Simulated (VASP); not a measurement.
Run report: CSO, geometry relaxation (part 1 of 4)

System: CSO (R3m, 3 atoms in the cell).
Method: Kohn-Sham DFT of a periodic cell, rev-vdW-DF2, VASP PAW PBE potentials, recommended, no spin polarisation (VASP 6.6.1).

The structure derives from a Materials Project entry.

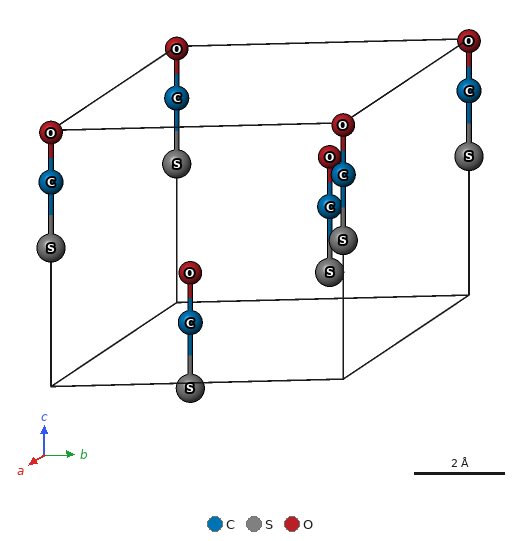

*The input geometry (ball-and-stick view of the cell 3 times as large as that of the calculation, set on its symmetry axes, seen slightly off an axis).*

## Key numbers

| quantity | value |
| --- | --- |
| outcome | converged |
| space group (tolerance 0.01 Å) | R3m (160) |
| electrons treated | 16 |
| free energy | −15.9037 eV |
| Fermi energy | 0.942 eV |
| gap on the k-point mesh | 3.92 eV |
| pressure | 5.00 GPa |
| final volume | 46.37 Å³ |
| largest force (length of the vector) at the end | 0.004 eV/Å |
| final cell | a = 3.618 Å, b = 3.618 Å, c = 3.618 Å, α = 96.48°, β = 96.48°, γ = 96.48° |
| hardware | 2 threads of AMD EPYC (Zen 5), 450 GiB of memory available, shared host |
| wall time | 18 min (CPU time 35 min) |
| peak memory | 0.47 GiB |

## Remarks

The volume changed by more than 5 % on the plane waves of the start, so the result carries a basis error; a second relaxation from the end is advised.

## INCAR
```
SYSTEM = CSO
AGGAC = 0.0
ALGO = Normal
EDIFF = 1E-6
EDIFFG = -0.01
ENCUT = 600
GGA = MK
IBRION = 2
ISIF = 3
ISMEAR = 0
KPAR = 2
LASPH = .True.
LCHARG = .False.
LREAL = .False.
LUSE_VDW = .True.
LWAVE = .False.
NELM = 80
NSW = 90
PARAM1 = 0.1234
PARAM2 = 0.711357
PREC = Accurate
PSTRESS = 50.0
SIGMA = 0.03
ZAB_VDW = -1.8867
```

## KPOINTS
```
k-points
0
Gamma
  7 7 7
  0 0 0
```

## POSCAR
```
CSO
1.0
    3.2939890256      1.9017854507      2.0235195782
   -3.2939890256      1.9017854507      2.0235195782
    0.0000000000     -3.8035709013      2.0235195782
C S O
1 1 1
Direct
    0.7977030000      0.7977030000      0.7977030000
    0.5410040000      0.5410040000      0.5410040000
    0.9914930000      0.9914930000      0.9914930000
```

Run as:
```bash
cat potpaw_PBE.64/C/POTCAR potpaw_PBE.64/S/POTCAR potpaw_PBE.64/O/POTCAR > POTCAR
mpirun -np 2 vasp_std > vasp.out
```

## OSZICAR
```
N       E                     dE             d eps       ncg     rms          rms(c)
DAV:   1     0.908431742207E+02    0.90843E+02   -0.72956E+03  1056   0.123E+03
DAV:   2    -0.991345039099E+01   -0.10076E+03   -0.95117E+02  1548   0.237E+02
DAV:   3    -0.171819346415E+02   -0.72685E+01   -0.72028E+01  1308   0.659E+01
DAV:   4    -0.172835980640E+02   -0.10166E+00   -0.10141E+00  1228   0.907E+00
DAV:   5    -0.172857131866E+02   -0.21151E-02   -0.21150E-02  1336   0.125E+00    0.161E+01
DAV:   6    -0.162059031288E+02    0.10798E+01   -0.33605E+00  1080   0.209E+01    0.831E+00
DAV:   7    -0.160511724863E+02    0.15473E+00   -0.41789E-01  1308   0.878E+00    0.565E+00
DAV:   8    -0.160357802598E+02    0.15392E-01   -0.28114E-01  1236   0.375E+00    0.102E+00
DAV:   9    -0.160273568415E+02    0.84234E-02   -0.17664E-02  1220   0.145E+00    0.451E-01
DAV:  10    -0.160268287120E+02    0.52813E-03   -0.88256E-03  1188   0.657E-01    0.103E-01
DAV:  11    -0.160267713242E+02    0.57388E-04   -0.29188E-04  1276   0.190E-01    0.508E-02
DAV:  12    -0.160267799832E+02   -0.86590E-05   -0.77515E-05  1208   0.786E-02    0.188E-02
DAV:  13    -0.160267833592E+02   -0.33759E-05   -0.39898E-06  1212   0.180E-02    0.827E-03
DAV:  14    -0.160267839071E+02   -0.54795E-06   -0.63230E-07   788   0.806E-03
   1 F= -.13653216E+02 E0= -.13653216E+02  d E =-.136532E+02
       N       E                     dE             d eps       ncg     rms          rms(c)
DAV:   1    -0.170782195907E+02   -0.10514E+01   -0.27948E+01  1120   0.527E+01    0.893E+00
DAV:   2    -0.159438529650E+02    0.11344E+01   -0.32972E+00  1132   0.200E+01    0.287E+00
DAV:   3    -0.157984703521E+02    0.14538E+00   -0.41382E-01  1172   0.665E+00    0.107E+00
DAV:   4    -0.157761819794E+02    0.22288E-01   -0.10086E-01  1192   0.236E+00    0.928E-01
DAV:   5    -0.157749250646E+02    0.12569E-02   -0.20798E-03  1232   0.601E-01    0.588E-01
DAV:   6    -0.157745641936E+02    0.36087E-03   -0.25562E-03  1204   0.446E-01    0.102E-01
DAV:   7    -0.157744771138E+02    0.87080E-04   -0.39169E-04  1260   0.236E-01    0.586E-02
DAV:   8    -0.157744722753E+02    0.48385E-05   -0.93327E-05  1220   0.999E-02    0.138E-02
DAV:   9    -0.157744712338E+02    0.10415E-05   -0.55692E-06  1108   0.231E-02    0.504E-03
DAV:  10    -0.157744712976E+02   -0.63761E-07   -0.51048E-07   544   0.714E-03
   2 F= -.13695213E+02 E0= -.13695213E+02  d E =-.419972E-01
       N       E                     dE             d eps       ncg     rms          rms(c)
DAV:   1    -0.161922723185E+02   -0.41780E+00   -0.48657E+00  1092   0.211E+01    0.345E+00
DAV:   2    -0.159932897062E+02    0.19898E+00   -0.60223E-01  1120   0.855E+00    0.126E+00
DAV:   3    -0.159648535413E+02    0.28436E-01   -0.61944E-02  1240   0.294E+00    0.496E-01
DAV:   4    -0.159593942642E+02    0.54593E-02   -0.24882E-02  1204   0.114E+00    0.268E-01
DAV:   5    -0.159591566743E+02    0.23759E-03   -0.44620E-04  1212   0.259E-01    0.176E-01
DAV:   6    -0.159590775468E+02    0.79127E-04   -0.38868E-04  1228   0.182E-01    0.446E-02
DAV:   7    -0.159590714170E+02    0.61298E-05   -0.44183E-05  1232   0.781E-02    0.232E-02
DAV:   8    -0.159590699573E+02    0.14597E-05   -0.81195E-06  1160   0.278E-02    0.935E-03
DAV:   9    -0.159590693922E+02    0.56512E-06   -0.66716E-07   556   0.845E-03
   3 F= -.13758088E+02 E0= -.13758088E+02  d E =-.104873E+00
       N       E                     dE             d eps       ncg     rms          rms(c)
DAV:   1    -0.160225933881E+02   -0.63523E-01   -0.14364E+00  1056   0.113E+01    0.153E+00
DAV:   2    -0.159766207732E+02    0.45973E-01   -0.12893E-01  1068   0.401E+00    0.532E-01
DAV:   3    -0.159695304540E+02    0.70903E-02   -0.14198E-02  1212   0.134E+00    0.209E-01
DAV:   4    -0.159683305032E+02    0.12000E-02   -0.57613E-03  1244   0.574E-01    0.162E-01
DAV:   5    -0.159682895514E+02    0.40952E-04   -0.12675E-04  1164   0.139E-01    0.937E-02
DAV:   6    -0.159682873746E+02    0.21768E-05   -0.79753E-05  1256   0.806E-02    0.227E-02
DAV:   7    -0.159682849753E+02    0.23993E-05   -0.70942E-06  1224   0.326E-02    0.123E-02
DAV:   8    -0.159682847988E+02    0.17658E-06   -0.24249E-06   976   0.120E-02
   4 F= -.13815558E+02 E0= -.13815558E+02  d E =-.574695E-01
       N       E                     dE             d eps       ncg     rms          rms(c)
DAV:   1    -0.164827909485E+02   -0.51451E+00   -0.13310E+01  1056   0.348E+01    0.479E+00
DAV:   2    -0.160547205643E+02    0.42807E+00   -0.12190E+00  1068   0.123E+01    0.162E+00
DAV:   3    -0.159886394079E+02    0.66081E-01   -0.13976E-01  1192   0.422E+00    0.649E-01
DAV:   4    -0.159779282169E+02    0.10711E-01   -0.51450E-02  1240   0.175E+00    0.568E-01
DAV:   5    -0.159774877020E+02    0.44051E-03   -0.13561E-03  1180   0.474E-01    0.313E-01
DAV:   6    -0.159774266117E+02    0.61090E-04   -0.71627E-04  1272   0.244E-01    0.702E-02
DAV:   7    -0.159774035456E+02    0.23066E-04   -0.71660E-05  1228   0.106E-01    0.373E-02
DAV:   8    -0.159774034844E+02    0.61243E-07   -0.21877E-05  1232   0.392E-02    0.114E-02
DAV:   9    -0.159774037302E+02   -0.24580E-06   -0.11799E-06   680   0.100E-02
   5 F= -.13965370E+02 E0= -.13965370E+02  d E =-.207282E+00
       N       E                     dE             d eps       ncg     rms          rms(c)
DAV:   1    -0.180565847905E+02   -0.20792E+01   -0.56555E+01  1056   0.732E+01    0.104E+01
DAV:   2    -0.162352354466E+02    0.18213E+01   -0.52742E+00  1076   0.251E+01    0.333E+00
DAV:   3    -0.159513319579E+02    0.28390E+00   -0.64021E-01  1180   0.908E+00    0.141E+00
DAV:   4    -0.159069726669E+02    0.44359E-01   -0.20631E-01  1228   0.359E+00    0.145E+00
DAV:   5    -0.159050518149E+02    0.19209E-02   -0.56115E-03  1184   0.993E-01    0.856E-01
DAV:   6    -0.159044790111E+02    0.57280E-03   -0.29059E-03  1264   0.511E-01    0.142E-01
DAV:   7    -0.159044758110E+02    0.32001E-05   -0.16324E-04  1236   0.150E-01    0.757E-02
DAV:   8    -0.159044702901E+02    0.55209E-05   -0.41017E-05  1256   0.796E-02    0.228E-02
DAV:   9    -0.159044711705E+02   -0.88044E-06   -0.50296E-06  1128   0.227E-02
   6 F= -.14155921E+02 E0= -.14155921E+02  d E =-.397833E+00
       N       E                     dE             d eps       ncg     rms          rms(c)
DAV:   1    -0.247080577979E+02   -0.88036E+01   -0.25720E+02  1056   0.163E+02    0.253E+01
DAV:   2    -0.166901793916E+02    0.80179E+01   -0.22312E+01  1096   0.495E+01    0.715E+00
DAV:   3    -0.154332869192E+02    0.12569E+01   -0.31227E+00  1132   0.197E+01    0.342E+00
DAV:   4    -0.152359355314E+02    0.19735E+00   -0.77676E-01  1224   0.733E+00    0.428E+00
DAV:   5    -0.152289090578E+02    0.70265E-02   -0.25476E-02  1224   0.218E+00    0.254E+00
DAV:   6    -0.152234789818E+02    0.54301E-02   -0.15220E-02  1192   0.144E+00    0.294E-01
DAV:   7    -0.152233543516E+02    0.12463E-03   -0.14921E-03  1324   0.407E-01    0.163E-01
DAV:   8    -0.152233386917E+02    0.15660E-04   -0.25629E-04  1148   0.173E-01    0.421E-02
DAV:   9    -0.152233387218E+02   -0.30133E-07   -0.17688E-05  1248   0.452E-02    0.234E-02
DAV:  10    -0.152233369308E+02    0.17910E-05   -0.48362E-06  1136   0.201E-02    0.938E-03
DAV:  11    -0.152233369478E+02   -0.17035E-07   -0.77259E-07   580   0.869E-03
   7 F= -.13933559E+02 E0= -.13933559E+02  d E =-.175471E+00
       N       E                     dE             d eps       ncg     rms          rms(c)
DAV:   1    -0.212242789133E+02   -0.60009E+01   -0.14047E+02  1056   0.107E+02    0.148E+01
DAV:   2    -0.167262105733E+02    0.44981E+01   -0.12059E+01  1164   0.391E+01    0.576E+00
DAV:   3    -0.159967655690E+02    0.72945E+00   -0.11209E+00  1220   0.128E+01    0.277E+00
DAV:   4    -0.158190927447E+02    0.17767E+00   -0.79267E-01  1224   0.656E+00    0.142E+00
DAV:   5    -0.158178489977E+02    0.12437E-02   -0.10326E-02  1228   0.964E-01    0.857E-01
DAV:   6    -0.158169358089E+02    0.91319E-03   -0.24852E-03  1260   0.489E-01    0.155E-01
DAV:   7    -0.158169622495E+02   -0.26441E-04   -0.18139E-04  1232   0.136E-01    0.649E-02
DAV:   8    -0.158169719368E+02   -0.96873E-05   -0.24562E-05  1140   0.483E-02    0.236E-02
DAV:   9    -0.158169731176E+02   -0.11808E-05   -0.36265E-06  1204   0.212E-02    0.649E-03
DAV:  10    -0.158169731788E+02   -0.61278E-07   -0.29719E-07   604   0.650E-03
   8 F= -.14181089E+02 E0= -.14181089E+02  d E =-.423001E+00
       N       E                     dE             d eps       ncg     rms          rms(c)
DAV:   1    -0.160602780088E+02   -0.24330E+00   -0.50105E+00  1056   0.210E+01    0.277E+00
DAV:   2    -0.159096359584E+02    0.15064E+00   -0.43964E-01  1180   0.751E+00    0.965E-01
DAV:   3    -0.158857094346E+02    0.23927E-01   -0.51720E-02  1280   0.265E+00    0.419E-01
DAV:   4    -0.158813325723E+02    0.43769E-02   -0.20570E-02  1228   0.110E+00    0.369E-01
DAV:   5    -0.158811853010E+02    0.14727E-03   -0.42392E-04  1228   0.257E-01    0.226E-01
DAV:   6    -0.158811677990E+02    0.17502E-04   -0.17419E-04  1224   0.125E-01    0.457E-02
DAV:   7    -0.158811695443E+02   -0.17453E-05   -0.53472E-06  1212   0.244E-02    0.162E-02
DAV:   8    -0.158811696736E+02   -0.12936E-06   -0.96287E-07   652   0.123E-02
   9 F= -.14302964E+02 E0= -.14302964E+02  d E =-.121876E+00
       N       E                     dE             d eps       ncg     rms          rms(c)
DAV:   1    -0.171389395251E+02   -0.12578E+01   -0.36458E+01  1056   0.575E+01    0.735E+00
DAV:   2    -0.160815631477E+02    0.10574E+01   -0.30883E+00  1136   0.196E+01    0.256E+00
DAV:   3    -0.159093105611E+02    0.17225E+00   -0.38567E-01  1188   0.708E+00    0.118E+00
DAV:   4    -0.158781931160E+02    0.31117E-01   -0.13634E-01  1188   0.290E+00    0.113E+00
DAV:   5    -0.158770302519E+02    0.11629E-02   -0.37915E-03  1204   0.768E-01    0.649E-01
DAV:   6    -0.158769395032E+02    0.90749E-04   -0.89771E-04  1228   0.377E-01    0.159E-01
DAV:   7    -0.158768861410E+02    0.53362E-04   -0.20236E-04  1260   0.197E-01    0.397E-02
DAV:   8    -0.158768858831E+02    0.25787E-06   -0.39017E-05  1120   0.649E-02    0.111E-02
DAV:   9    -0.158768854387E+02    0.44443E-06   -0.22102E-06  1088   0.158E-02
  10 F= -.14445739E+02 E0= -.14445739E+02  d E =-.264650E+00
       N       E                     dE             d eps       ncg     rms          rms(c)
DAV:   1    -0.158732785869E+02    0.36073E-02   -0.12742E-01  1056   0.334E+00    0.453E-01
DAV:   2    -0.158696273264E+02    0.36513E-02   -0.10880E-02  1144   0.119E+00    0.159E-01
DAV:   3    -0.158689937665E+02    0.63356E-03   -0.12146E-03  1204   0.421E-01    0.660E-02
DAV:   4    -0.158688642496E+02    0.12952E-03   -0.61032E-04  1168   0.188E-01    0.480E-02
DAV:   5    -0.158688621025E+02    0.21471E-05   -0.10267E-05  1216   0.373E-02    0.336E-02
DAV:   6    -0.158688624354E+02   -0.33290E-06   -0.46957E-06  1104   0.205E-02
  11 F= -.14446152E+02 E0= -.14446152E+02  d E =-.265063E+00
       N       E                     dE             d eps       ncg     rms          rms(c)
DAV:   1    -0.158832333590E+02   -0.14371E-01   -0.21895E-01  1056   0.466E+00    0.351E-01
DAV:   2    -0.158814193796E+02    0.18140E-02   -0.59020E-03  1240   0.850E-01    0.166E-01
DAV:   3    -0.158809317637E+02    0.48762E-03   -0.92563E-04  1160   0.283E-01    0.596E-02
DAV:   4    -0.158808737531E+02    0.58011E-04   -0.24625E-04  1240   0.141E-01    0.274E-02
DAV:   5    -0.158808712074E+02    0.25456E-05   -0.80681E-06  1140   0.262E-02    0.850E-03
DAV:   6    -0.158808705320E+02    0.67541E-06   -0.68151E-07   580   0.934E-03
  12 F= -.14453157E+02 E0= -.14453157E+02  d E =-.700460E-02
       N       E                     dE             d eps       ncg     rms          rms(c)
DAV:   1    -0.158866787439E+02   -0.58075E-02   -0.99349E-02  1056   0.314E+00    0.237E-01
DAV:   2    -0.158858466527E+02    0.83209E-03   -0.26794E-03  1228   0.574E-01    0.111E-01
DAV:   3    -0.158856255759E+02    0.22108E-03   -0.42405E-04  1164   0.191E-01    0.400E-02
DAV:   4    -0.158855992100E+02    0.26366E-04   -0.11071E-04  1232   0.946E-02    0.187E-02
DAV:   5    -0.158855978319E+02    0.13781E-05   -0.36650E-06  1136   0.177E-02    0.566E-03
DAV:   6    -0.158855974554E+02    0.37654E-06   -0.30599E-07   536   0.630E-03
  13 F= -.14454517E+02 E0= -.14454517E+02  d E =-.836519E-02
       N       E                     dE             d eps       ncg     rms          rms(c)
DAV:   1    -0.158883722181E+02   -0.27744E-02   -0.55644E-03  1100   0.742E-01    0.124E-01
DAV:   2    -0.158882831853E+02    0.89033E-04   -0.37062E-04  1208   0.222E-01    0.523E-02
DAV:   3    -0.158882707466E+02    0.12439E-04   -0.37330E-05  1144   0.637E-02    0.334E-02
DAV:   4    -0.158882663140E+02    0.44326E-05   -0.91880E-06  1152   0.258E-02    0.969E-03
DAV:   5    -0.158882658227E+02    0.49136E-06   -0.39489E-07   528   0.700E-03
  14 F= -.14455292E+02 E0= -.14455292E+02  d E =-.774519E-03
       N       E                     dE             d eps       ncg     rms          rms(c)
DAV:   1    -0.158912698877E+02   -0.30036E-02   -0.93534E-03  1100   0.961E-01    0.160E-01
DAV:   2    -0.158911225274E+02    0.14736E-03   -0.62033E-04  1208   0.287E-01    0.681E-02
DAV:   3    -0.158911018806E+02    0.20647E-04   -0.61987E-05  1144   0.824E-02    0.437E-02
DAV:   4    -0.158910948556E+02    0.70250E-05   -0.15647E-05  1148   0.336E-02    0.126E-02
DAV:   5    -0.158910941739E+02    0.68171E-06   -0.65917E-07   536   0.905E-03
  15 F= -.14455659E+02 E0= -.14455659E+02  d E =-.114171E-02
       N       E                     dE             d eps       ncg     rms          rms(c)
DAV:   1    -0.158917038533E+02   -0.60900E-03   -0.93099E-04  1056   0.293E-01    0.243E-02
DAV:   2    -0.158916927259E+02    0.11127E-04   -0.37586E-05  1168   0.701E-02    0.107E-02
DAV:   3    -0.158916908215E+02    0.19043E-05   -0.40359E-06  1112   0.216E-02    0.427E-03
DAV:   4    -0.158916902584E+02    0.56320E-06   -0.21024E-06   716   0.106E-02
  16 F= -.14455722E+02 E0= -.14455722E+02  d E =-.630016E-04
       N       E                     dE             d eps       ncg     rms          rms(c)
DAV:   1    -0.158931416399E+02   -0.14508E-02   -0.56129E-03  1056   0.719E-01    0.631E-02
DAV:   2    -0.158930745005E+02    0.67139E-04   -0.23140E-04  1168   0.174E-01    0.250E-02
DAV:   3    -0.158930624267E+02    0.12074E-04   -0.24536E-05  1188   0.537E-02    0.104E-02
DAV:   4    -0.158930591914E+02    0.32353E-05   -0.13805E-05  1088   0.265E-02    0.785E-03
DAV:   5    -0.158930589413E+02    0.25008E-06   -0.27831E-07   536   0.611E-03
  17 F= -.14455780E+02 E0= -.14455780E+02  d E =-.121577E-03
       N       E                     dE             d eps       ncg     rms          rms(c)
DAV:   1    -0.158933740713E+02   -0.31488E-03   -0.21527E-04  1056   0.135E-01    0.166E-02
DAV:   2    -0.158933681896E+02    0.58818E-05   -0.11901E-05  1184   0.382E-02    0.684E-03
DAV:   3    -0.158933671691E+02    0.10205E-05   -0.17674E-06   724   0.141E-02    0.294E-03
DAV:   4    -0.158933669334E+02    0.23566E-06   -0.11665E-06   528   0.872E-03
  18 F= -.14455812E+02 E0= -.14455812E+02  d E =-.319390E-04
       N       E                     dE             d eps       ncg     rms          rms(c)
DAV:   1    -0.158943498701E+02   -0.98270E-03   -0.19414E-03  1056   0.406E-01    0.490E-02
DAV:   2    -0.158942969414E+02    0.52929E-04   -0.10732E-04  1180   0.117E-01    0.209E-02
```
